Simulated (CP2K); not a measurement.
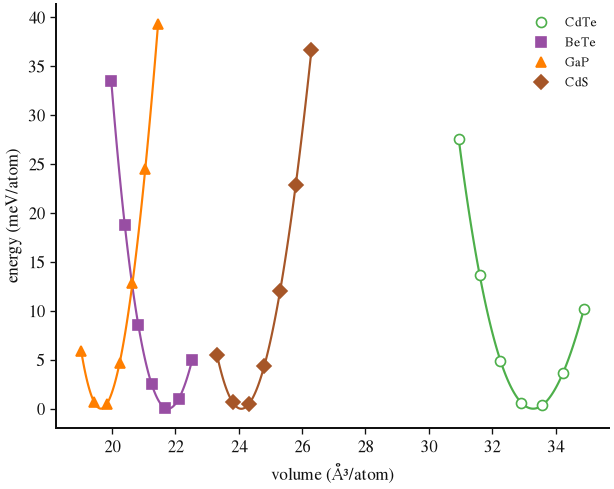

**Figure.** Energy against volume, with one curve for each compound, for BeTe, CdS, CdTe and GaP (all in space group F-43m (No. 216)).

Settings that differ: CdTe: density cutoff 6120 eV, k mesh 7×7×7, smearing width 0.0259 eV; BeTe: density cutoff 11600 eV, k mesh 8×8×8, smearing width 0.05 eV; GaP: density cutoff 6120 eV, k mesh 8×8×8, smearing width 0.05 eV; CdS: density cutoff 6120 eV, k mesh 8×8×8, smearing width 0.05 eV.

The fitted equilibrium volumes, smallest first, are GaP 19.652, BeTe 21.768, CdS 24.082, CdTe 33.294 Å³/atom. The fitted bulk moduli, smallest first, are CdTe 46.3, BeTe 63.2, CdS 68.0, GaP 89.6 GPa.

Computed with CP2K 2026.2: DFT in Gaussian orbitals with a plane-wave density, no spin polarisation; energies at scaled volumes of the given cell, shape and fractions fixed, counted from the fit's minimum, third-order Birch-Murnaghan fit. Level: LDA.

occupations Fermi–Dirac; potentials GTH PADE with UZH TZVP basis.

Run times: 4 timed runs behind this (LDA equation of state; inputs of 2 atoms) took 65 s to 4.3 min of wall time each, on one thread of various AMD EPYC and Arm Neoverse processors. The hosts were shared, so the times are rough.
